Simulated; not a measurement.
**C₃H₈N radical: a spread of methods and bases**

Aim: run C₃H₈N radical under a spread of inputs, and see what each costs and gives.

Program: an electronic-structure code, Gaussian basis. Level of theory: the settings change from run to run. These are calculated values, not measurements.

### Step 1. The relaxed structure

An earlier PBE0-D4 in a triple-zeta def2 set relaxation fixed the geometry.

SMILES `CC[N]C`, 12 atoms, charge 0, spin multiplicity 2.

Atoms are counted from 1 here; the program's logs count them from 0.

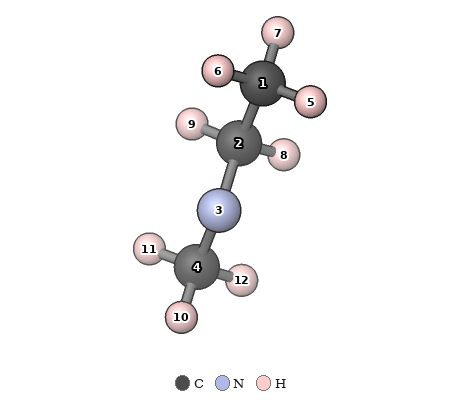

The structure; carbon dark grey, nitrogen light blue, hydrogen pink; atoms are numbered from 1 in the order of the file.

### Step 2. revPBE0/ANO-RCC-VTZP

This run has atoms shaken by 0.03 Å, density fitting with cc-pVTZ-jkfit.

File in.yaml:

```yaml
crystal:
  periodic: [false, false, false]
  atoms:
    - {symbol: C, position_ang: [-1.525987, 0.471323, 0.839546]}
    - {symbol: C, position_ang: [-0.460906, -0.239679, 0.184738]}
    - {symbol: N, position_ang: [0.689420, 0.557645, -0.185587]}
    - {symbol: C, position_ang: [1.745212, -0.111707, -0.802302]}
    - {symbol: H, position_ang: [-1.863759, 1.322266, 0.152507]}
    - {symbol: H, position_ang: [-1.225478, 0.951718, 1.758863]}
    - {symbol: H, position_ang: [-2.432940, -0.072781, 1.095172]}
    - {symbol: H, position_ang: [-0.779389, -0.754223, -0.799772]}
    - {symbol: H, position_ang: [-0.135152, -1.144709, 0.832309]}
    - {symbol: H, position_ang: [2.577684, 0.524654, -1.012006]}
    - {symbol: H, position_ang: [2.103636, -1.016676, -0.101230]}
    - {symbol: H, position_ang: [1.412909, -0.667705, -1.727523]}
basis:
  gaussian: {orbitals: ANO-RCC-VTZP, fitting: {mean_field: cc-pVTZ-jkfit}}
magnetization: {spin_polarized: true, initial_magnetization: 1}
hamiltonian: {xc: {name: revPBE0}}
```

Run with:

```bash
$ dft run in.yaml --threads 4 --pin off --events-out ev --progress --plain --max-ram 10444MiB
```

What it wrote:

```text
Functional definition: revPBE0
  name "revPBE0"
  cite "Zhang & Yang, Phys. Rev. Lett. 80, 890 (1998) doi:10.1103/PhysRevLett.80.890"
  cite "Adamo & Barone, J. Chem. Phys. 110, 6158 (1999) doi:10.1063/1.478522"
  cite "Perdew, Burke & Ernzerhof, Phys. Rev. Lett. 77, 3865 (1996) doi:10.1103/PhysRevLett.77.3865"
  parameter a = 0.25
  parameter kappa = 1.245
  parameter beta = 0.06672455060314922
  exchange = (1 - a)*pbe_x(kappa = kappa, mu = beta*pi^2/3) + a*exact_x
  correlation = pbe_c(beta = beta)
556 factors; integrals over basis functions are off by at most 3.8e-1 eV
mean field evaluation 1: about -4723.0962 eV, gradient 4.2e1 eV
mean field evaluation 2: about -4718.5157 eV, gradient 5.0e1 eV
mean field evaluation 4: about -4731.4699 eV, gradient 3.1e0 eV
mean field evaluation 8: about -4731.5127 eV, gradient 8.7e-2 eV
mean field evaluation 16: about -4731.5128 eV, gradient 1.1e-4 eV
mean field -4731.51275886 eV, -173.8798867535 hartree, gradient 4.6e-5 eV, S^2 0.756075; 0 other end points of the search recorded, 0 dependent functions left out
reference -4731.51282921 eV, -173.8798893390 hartree; 17, 16 occupied and 215, 216 virtual orbitals, 556 factors
Total energy: -4731.51282921 eV, -173.8798893390 hartree
Relativity: scalar
```

It took 3 s on 4 threads of Intel Xeon Platinum 8559C, shared host; peak memory 0.46 GiB.

⟨S²⟩ 0.756.

### Step 3. B97/ANO-RCC-VTZP

File in.yaml:

```yaml
crystal:
  periodic: [false, false, false]
  atoms:
    - {symbol: C, position_ang: [-1.555872, 0.530796, 0.801528]}
    - {symbol: C, position_ang: [-0.437546, -0.252640, 0.147433]}
    - {symbol: N, position_ang: [0.682939, 0.574877, -0.174287]}
    - {symbol: C, position_ang: [1.738272, -0.160744, -0.791790]}
    - {symbol: H, position_ang: [-1.906263, 1.324116, 0.138613]}
    - {symbol: H, position_ang: [-1.206673, 0.996340, 1.725096]}
    - {symbol: H, position_ang: [-2.401526, -0.118359, 1.040082]}
    - {symbol: H, position_ang: [-0.799853, -0.751092, -0.768781]}
    - {symbol: H, position_ang: [-0.107696, -1.076202, 0.804873]}
    - {symbol: H, position_ang: [2.583214, 0.491234, -1.017374]}
    - {symbol: H, position_ang: [2.088302, -0.980096, -0.144152]}
    - {symbol: H, position_ang: [1.399901, -0.633527, -1.727341]}
basis:
  gaussian: {orbitals: ANO-RCC-VTZP}
magnetization: {spin_polarized: true, initial_magnetization: 1}
hamiltonian: {xc: {name: B97}}
output: {forces: true}
```

The command is unchanged.

What it wrote (excerpt; [...] marks lines left out):

```text
Functional definition: B97
  name "B97"
  cite "Becke, J. Chem. Phys. 107, 8554 (1997) doi:10.1063/1.475007"
[...]
      + integral(e_c_pw_opposite_spin*poly(b97_u_opposite, cos0, cos1, cos2))
1342 factors; their error is unknown
[...]
mean field -4732.36645063 eV, -173.9112593475 hartree, gradient 3.0e-5 eV, S^2 0.754367; 0 other end points of the search recorded, 0 dependent functions left out
[...]
reference -4732.36649770 eV, -173.9112610773 hartree; 17, 16 occupied and 215, 216 virtual orbitals, 1342 factors
Total energy: -4732.36649770 eV, -173.9112610773 hartree
Relativity: scalar
Atom 0 at    -1.555872     0.530796     0.801528 Å, force    -0.228569     0.138671     0.130832 eV/Å
Atom 1 at    -0.437546    -0.252640     0.147433 Å, force    -0.035688    -0.242782    -0.034171 eV/Å
Atom 2 at     0.682939     0.574877    -0.174287 Å, force     0.034648     0.268720     0.042052 eV/Å
Atom 3 at     1.738272    -0.160744    -0.791790 Å, force     0.248156    -0.084354    -0.124898 eV/Å
Atom 4 at    -1.906263     1.324116     0.138613 Å, force    -0.015046     0.015434    -0.005608 eV/Å
Atom 5 at    -1.206673     0.996340     1.725096 Å, force    -0.007618     0.010674     0.019684 eV/Å
Atom 6 at    -2.401526    -0.118359     1.040082 Å, force    -0.021696    -0.005923     0.009209 eV/Å
Atom 7 at    -0.799853    -0.751092    -0.768781 Å, force    -0.019367    -0.022501    -0.022668 eV/Å
Atom 8 at    -0.107696    -1.076202     0.804873 Å, force    -0.000743    -0.029843     0.018546 eV/Å
Atom 9 at     2.583214     0.491234    -1.017374 Å, force     0.014064     0.002534    -0.006108 eV/Å
Atom 10 at     2.088302    -0.980096    -0.144152 Å, force     0.026243    -0.029653     0.010378 eV/Å
Atom 11 at     1.399901    -0.633527    -1.727341 Å, force     0.005616    -0.020978    -0.037247 eV/Å
Dipole moment:    -0.015110    -0.327342    -0.061811 e Å
```

Run time: 10 s. Hardware: 4 threads of Intel Xeon Platinum 8559C, shared host; peak memory 0.91 GiB.

Largest force 0.298 eV/Å, dipole 1.60 D, ⟨S²⟩ 0.754.

### Step 4. CAM-B3LYP/6-31G

in.yaml: that of step 3 with these lines changed.

```diff
@@ -16,5 +16,5 @@
 basis:
-  gaussian: {orbitals: ANO-RCC-VTZP}
+  gaussian: {orbitals: 6-31G}
 magnetization: {spin_polarized: true, initial_magnetization: 1}
-hamiltonian: {xc: {name: B97}}
+hamiltonian: {xc: {name: CAM-B3LYP}}
 output: {forces: true}
```

Launched as before.

What it wrote (excerpt; [...] marks lines left out):

```text
Functional definition: CAM-B3LYP
  name "CAM-B3LYP"
  cite "Yanai, Tew & Handy, Chem. Phys. Lett. 393, 51 (2004) doi:10.1016/j.cplett.2004.06.011"
  cite "Iikura, Tsuneda, Yanai & Hirao, J. Chem. Phys. 115, 3540 (2001) doi:10.1063/1.1383587"
  cite "Becke, Phys. Rev. A 38, 3098 (1988) doi:10.1103/PhysRevA.38.3098"
  cite "Lee, Yang & Parr, Phys. Rev. B 37, 785 (1988) doi:10.1103/PhysRevB.37.785"
  cite "Vosko, Wilk & Nusair, Can. J. Phys. 58, 1200 (1980) doi:10.1139/p80-159"
[...]
  # Exact exchange under (alpha + beta erf(omega r))/r, Becke's under what is left of 1/r.
[...]
769 factors; integrals over basis functions are off by at most 1.9e-4 eV
300 factors; integrals over basis functions are off by at most 5.7e-6 eV
[...]
mean field -4725.69892897 eV, -173.6662324457 hartree, gradient 3.8e-5 eV, S^2 0.753690; 0 other end points of the search recorded, 0 dependent functions left out
[...]
Atom 2 at     0.682939     0.574877    -0.174287 Å, force     0.017353     0.791259     0.158300 eV/Å
Atom 3 at     1.738272    -0.160744    -0.791790 Å, force     0.719785    -0.279161    -0.375076 eV/Å
Atom 4 at    -1.906263     1.324116     0.138613 Å, force    -0.007530     0.047513    -0.035453 eV/Å
Atom 5 at    -1.206673     0.996340     1.725096 Å, force     0.023296     0.031798     0.043481 eV/Å
Atom 6 at    -2.401526    -0.118359     1.040082 Å, force    -0.051952    -0.034785     0.016625 eV/Å
Atom 7 at    -0.799853    -0.751092    -0.768781 Å, force    -0.061410    -0.031425    -0.033823 eV/Å
Atom 8 at    -0.107696    -1.076202     0.804873 Å, force    -0.023054    -0.048428     0.052193 eV/Å
Atom 9 at     2.583214     0.491234    -1.017374 Å, force     0.000223    -0.019951    -0.004028 eV/Å
Atom 10 at     2.088302    -0.980096    -0.144152 Å, force     0.056400    -0.032996     0.007410 eV/Å
Atom 11 at     1.399901    -0.633527    -1.727341 Å, force     0.028015    -0.021129    -0.057308 eV/Å
Dipole moment:    -0.010969    -0.396123    -0.078126 e Å
```

It took 0.9 s on 4 threads of Intel Xeon Platinum 8559C, shared host.

Largest force 0.858 eV/Å, dipole 1.94 D, ⟨S²⟩ 0.754.

### Step 5. B3LYP5/def2-TZVPP

This run has atoms shaken by 0.03 Å, relativity set to scalar.

File in.yaml:

```yaml
crystal:
  periodic: [false, false, false]
  atoms:
    - {symbol: C, position_ang: [-1.582485, 0.595103, 0.799309]}
    - {symbol: C, position_ang: [-0.369932, -0.277467, 0.107068]}
    - {symbol: N, position_ang: [0.630642, 0.582767, -0.144184]}
    - {symbol: C, position_ang: [1.724603, -0.146502, -0.752799]}
    - {symbol: H, position_ang: [-1.922239, 1.352665, 0.105806]}
    - {symbol: H, position_ang: [-1.274546, 0.967511, 1.716292]}
    - {symbol: H, position_ang: [-2.365683, -0.209735, 1.056866]}
    - {symbol: H, position_ang: [-0.809409, -0.826681, -0.795780]}
    - {symbol: H, position_ang: [-0.135912, -1.078013, 0.793893]}
    - {symbol: H, position_ang: [2.585291, 0.544685, -1.040804]}
    - {symbol: H, position_ang: [2.103822, -1.007792, -0.126191]}
    - {symbol: H, position_ang: [1.363076, -0.599241, -1.707422]}
basis:
  gaussian: {orbitals: def2-TZVPP}
magnetization: {spin_polarized: true, initial_magnetization: 1}
hamiltonian: {xc: {name: B3LYP5}, pseudopotentials: {relativity: scalar}}
output: {forces: true}
```

The command is unchanged.

What it wrote (excerpt; [...] marks lines left out):

```text
Functional definition: B3LYP5
  name "B3LYP5"
  cite "Stephens, Devlin, Chabalowski & Frisch, J. Phys. Chem. 98, 11623 (1994) doi:10.1021/j100096a001"
  cite "Becke, Phys. Rev. A 38, 3098 (1988) doi:10.1103/PhysRevA.38.3098"
  cite "Lee, Yang & Parr, Phys. Rev. B 37, 785 (1988) doi:10.1103/PhysRevB.37.785"
  cite "Vosko, Wilk & Nusair, Can. J. Phys. 58, 1200 (1980) doi:10.1139/p80-159"
[...]
1167 factors; their error is unknown
[...]
mean field -4729.99106313 eV, -173.8239654669 hartree, gradient 6.2e-5 eV, S^2 0.754585; 0 other end points of the search recorded, 0 dependent functions left out
[...]
reference -4729.99134810 eV, -173.8239759395 hartree; 17, 16 occupied and 219, 220 virtual orbitals, 1167 factors
Total energy: -4729.99134810 eV, -173.8239759395 hartree
Relativity: scalar
Atom 0 at    -1.582485     0.595103     0.799309 Å, force    -0.398908    -4.217202    -1.759884 eV/Å
[...]
Atom 2 at     0.630642     0.582767    -0.144184 Å, force     3.192776     0.462206    -1.174017 eV/Å
Atom 3 at     1.724603    -0.146502    -0.752799 Å, force     1.360416     0.525804    -0.854758 eV/Å
Atom 4 at    -1.922239     1.352665     0.105806 Å, force    -0.227250     0.046449     0.064030 eV/Å
Atom 5 at    -1.274546     0.967511     1.716292 Å, force     0.808803     1.024799     1.528128 eV/Å
Atom 6 at    -2.365683    -0.209735     1.056866 Å, force     0.541542     1.504036    -0.576022 eV/Å
Atom 7 at    -0.809409    -0.826681    -0.795780 Å, force     0.608334     0.684996     0.609731 eV/Å
Atom 8 at    -0.135912    -1.078013     0.793893 Å, force     0.470376    -0.495009     0.443967 eV/Å
Atom 9 at     2.585291     0.544685    -1.040804 Å, force    -1.008137    -0.903912     0.597534 eV/Å
Atom 10 at     2.103822    -1.007792    -0.126191 Å, force    -0.319514     0.844599    -0.396546 eV/Å
Atom 11 at     1.363076    -0.599241    -1.707422 Å, force     0.206798     0.115050     0.427479 eV/Å
Dipole moment:     0.044622    -0.333216    -0.070831 e Å
```

Wall time 2.8 s (4 threads of Intel Xeon Platinum 8559C, shared host); peak memory 0.62 GiB.

Largest force 5.363 eV/Å, dipole 1.65 D, ⟨S²⟩ 0.755.

### Step 6. rPW86-PBE/aug-pcseg-2

Options: atoms shaken by 0.08 Å, a grid of angular degree 47, the search for lower states set to full.

File in.yaml:

```yaml
crystal:
  periodic: [false, false, false]
  atoms:
    - {symbol: C, position_ang: [-1.551748, 0.728811, 0.667979]}
    - {symbol: C, position_ang: [-0.386793, -0.096251, 0.160519]}
    - {symbol: N, position_ang: [0.777149, 0.658817, -0.176944]}
    - {symbol: C, position_ang: [1.604816, -0.085793, -0.778734]}
    - {symbol: H, position_ang: [-1.835141, 1.424835, 0.166738]}
    - {symbol: H, position_ang: [-1.271433, 0.987122, 1.759118]}
    - {symbol: H, position_ang: [-2.213867, -0.091501, 1.131584]}
    - {symbol: H, position_ang: [-0.689197, -0.771355, -0.758330]}
    - {symbol: H, position_ang: [-0.040234, -1.154017, 0.793419]}
    - {symbol: H, position_ang: [2.487966, 0.502337, -0.909103]}
    - {symbol: H, position_ang: [2.227111, -0.887343, -0.072526]}
    - {symbol: H, position_ang: [1.357875, -0.554800, -1.742702]}
basis:
  gaussian: {orbitals: aug-pcseg-2, final_grid: {core_spheres: 20, valence_spheres: 16, degree: 47}}
magnetization: {spin_polarized: true, initial_magnetization: 1}
hamiltonian: {xc: {name: rPW86-PBE}}
scf: {lower_state_search: full}
```

Launched as before.

What it wrote:

```text
Functional definition: rPW86-PBE
  name "rPW86-PBE"
  cite "Murray, Lee & Langreth, J. Chem. Theory Comput. 5, 2754 (2009) doi:10.1021/ct900365q"
  cite "Perdew, Burke & Ernzerhof, Phys. Rev. Lett. 77, 3865 (1996) doi:10.1103/PhysRevLett.77.3865"
  parent pbe
  exchange = rpw86_x
  correlation = pbe_c
1286 factors; their error is unknown
mean field evaluation 1: about -4718.5447 eV, gradient 6.6e1 eV
mean field evaluation 2: about -4573.6046 eV, gradient 1.5e2 eV
mean field evaluation 4: about -4738.8295 eV, gradient 1.4e1 eV
mean field evaluation 8: about -4739.6691 eV, gradient 3.4e-1 eV
mean field evaluation 16: about -4739.6043 eV, gradient 1.3e-3 eV
mean field evaluation 32: about -4733.6575 eV, gradient 3.6e1 eV
mean field evaluation 64: about -4739.6038 eV, gradient 4.6e-1 eV
mean field evaluation 96: about -4739.6043 eV, gradient 6.8e-5 eV
mean field -4739.60431171 eV, -174.1772458363 hartree, gradient 6.6e-5 eV, S^2 0.754815; 3 other end points of the search recorded, 0 dependent functions left out
reference -4739.60447855 eV, -174.1772519676 hartree; 17, 16 occupied and 351, 352 virtual orbitals, 1286 factors
Total energy: -4739.60447855 eV, -174.1772519676 hartree
```

Wall time 18 s (4 threads of Intel Xeon Platinum 8559C, shared host); peak memory 1.5 GiB.

⟨S²⟩ 0.755.

### Step 7. B3LYP/ANO-RCC-VTZP

Set apart from the defaults: D3(BJ) dispersion.

File in.yaml:

```yaml
crystal:
  periodic: [false, false, false]
  atoms:
    - {symbol: C, position_ang: [-1.555872, 0.530796, 0.801528]}
    - {symbol: C, position_ang: [-0.437546, -0.252640, 0.147433]}
    - {symbol: N, position_ang: [0.682939, 0.574877, -0.174287]}
    - {symbol: C, position_ang: [1.738272, -0.160744, -0.791790]}
    - {symbol: H, position_ang: [-1.906263, 1.324116, 0.138613]}
    - {symbol: H, position_ang: [-1.206673, 0.996340, 1.725096]}
    - {symbol: H, position_ang: [-2.401526, -0.118359, 1.040082]}
    - {symbol: H, position_ang: [-0.799853, -0.751092, -0.768781]}
    - {symbol: H, position_ang: [-0.107696, -1.076202, 0.804873]}
    - {symbol: H, position_ang: [2.583214, 0.491234, -1.017374]}
    - {symbol: H, position_ang: [2.088302, -0.980096, -0.144152]}
    - {symbol: H, position_ang: [1.399901, -0.633527, -1.727341]}
basis:
  gaussian: {orbitals: ANO-RCC-VTZP}
magnetization: {spin_polarized: true, initial_magnetization: 1}
hamiltonian: {xc: {name: B3LYP}, dispersion: d3bj}
output: {forces: true}
```

Same command.

What it wrote (excerpt; [...] marks lines left out):

```text
Functional definition: B3LYP
  name "B3LYP"
  cite "Stephens, Devlin, Chabalowski & Frisch, J. Phys. Chem. 98, 11623 (1994) doi:10.1021/j100096a001"
  cite "Becke, Phys. Rev. A 38, 3098 (1988) doi:10.1103/PhysRevA.38.3098"
  cite "Lee, Yang & Parr, Phys. Rev. B 37, 785 (1988) doi:10.1103/PhysRevB.37.785"
  cite "Vosko, Wilk & Nusair, Can. J. Phys. 58, 1200 (1980) doi:10.1139/p80-159"
[...]
1342 factors; their error is unknown
[...]
mean field -4734.27490911 eV, -173.9813939031 hartree, gradient 1.8e-5 eV, S^2 0.754301; 0 other end points of the search recorded, 0 dependent functions left out
[...]
reference -4734.27524176 eV, -173.9814061277 hartree; 17, 16 occupied and 215, 216 virtual orbitals, 1342 factors
Total energy: -4734.59701018 eV, -173.9932308992 hartree
Relativity: scalar
Atom 0 at    -1.555872     0.530796     0.801528 Å, force    -0.194932     0.117346     0.111644 eV/Å
[...]
Atom 2 at     0.682939     0.574877    -0.174287 Å, force     0.013688     0.148452     0.026379 eV/Å
Atom 3 at     1.738272    -0.160744    -0.791790 Å, force     0.263096    -0.074032    -0.129695 eV/Å
Atom 4 at    -1.906263     1.324116     0.138613 Å, force     0.019600    -0.047822     0.042163 eV/Å
Atom 5 at    -1.206673     0.996340     1.725096 Å, force    -0.027239    -0.027153    -0.055585 eV/Å
Atom 6 at    -2.401526    -0.118359     1.040082 Å, force     0.045853     0.041665    -0.010730 eV/Å
Atom 7 at    -0.799853    -0.751092    -0.768781 Å, force     0.016038     0.024662     0.046768 eV/Å
Atom 8 at    -0.107696    -1.076202     0.804873 Å, force    -0.018988     0.042478    -0.033851 eV/Å
Atom 9 at     2.583214     0.491234    -1.017374 Å, force    -0.055494    -0.053234     0.012112 eV/Å
Atom 10 at     2.088302    -0.980096    -0.144152 Å, force    -0.010491     0.035770    -0.031306 eV/Å
Atom 11 at     1.399901    -0.633527    -1.727341 Å, force     0.019600     0.018734     0.037406 eV/Å
Dipole moment:    -0.014268    -0.329406    -0.062593 e Å
```

It took 6.5 s on 4 threads of Intel Xeon Platinum 8559C, shared host; peak memory 0.85 GiB.

Largest force 0.303 eV/Å, dipole 1.61 D, ⟨S²⟩ 0.754.

### Step 8. rPW86-PBE/aug-cc-pVTZ

Options: D3(BJ) with three-body dispersion, relativity set to none.

in.yaml: that of step 7 with these lines changed.

```diff
@@ -16,5 +16,5 @@
 basis:
-  gaussian: {orbitals: ANO-RCC-VTZP}
+  gaussian: {orbitals: aug-cc-pVTZ}
 magnetization: {spin_polarized: true, initial_magnetization: 1}
-hamiltonian: {xc: {name: B3LYP}, dispersion: d3bj}
+hamiltonian: {xc: {name: rPW86-PBE}, dispersion: d3bjatm, pseudopotentials: {relativity: none}}
 output: {forces: true}
```

Same command.

What it wrote (excerpt; [...] marks lines left out):

```text
Functional definition: rPW86-PBE
  name "rPW86-PBE"
  cite "Murray, Lee & Langreth, J. Chem. Theory Comput. 5, 2754 (2009) doi:10.1021/ct900365q"
  cite "Perdew, Burke & Ernzerhof, Phys. Rev. Lett. 77, 3865 (1996) doi:10.1103/PhysRevLett.77.3865"
  parent pbe
[...]
1308 factors; their error is unknown
[...]
mean field -4742.45060250 eV, -174.2818450935 hartree, gradient 4.2e-5 eV, S^2 0.753343; 0 other end points of the search recorded, 0 dependent functions left out
[...]
reference -4742.45076643 eV, -174.2818511177 hartree; 17, 16 occupied and 351, 352 virtual orbitals, 1308 factors
Total energy: -4742.64488504 eV, -174.2889848449 hartree
Atom 0 at    -1.555872     0.530796     0.801528 Å, force    -0.220849     0.101252     0.119575 eV/Å
Atom 1 at    -0.437546    -0.252640     0.147433 Å, force    -0.106900    -0.133065     0.020032 eV/Å
Atom 2 at     0.682939     0.574877    -0.174287 Å, force     0.040678     0.362071     0.058543 eV/Å
Atom 3 at     1.738272    -0.160744    -0.791790 Å, force     0.285303    -0.018272    -0.126336 eV/Å
Atom 4 at    -1.906263     1.324116     0.138613 Å, force    -0.038524     0.071312    -0.053094 eV/Å
Atom 5 at    -1.206673     0.996340     1.725096 Å, force     0.018477     0.043380     0.084353 eV/Å
Atom 6 at    -2.401526    -0.118359     1.040082 Å, force    -0.082208    -0.046150     0.027549 eV/Å
Atom 7 at    -0.799853    -0.751092    -0.768781 Å, force    -0.047017    -0.091685    -0.108672 eV/Å
Atom 8 at    -0.107696    -1.076202     0.804873 Å, force     0.031359    -0.127200     0.068120 eV/Å
Atom 9 at     2.583214     0.491234    -1.017374 Å, force     0.086096     0.044020    -0.028734 eV/Å
Atom 10 at     2.088302    -0.980096    -0.144152 Å, force     0.055837    -0.121899     0.059733 eV/Å
Atom 11 at     1.399901    -0.633527    -1.727341 Å, force    -0.022252    -0.083765    -0.121069 eV/Å
Dipole moment:    -0.016671    -0.328928    -0.061496 e Å
```

It took 11 s on 4 threads of Intel Xeon Platinum 8559C, shared host; peak memory 0.78 GiB.

Largest force 0.369 eV/Å, dipole 1.61 D, ⟨S²⟩ 0.753.

[end of part 1 of 2]
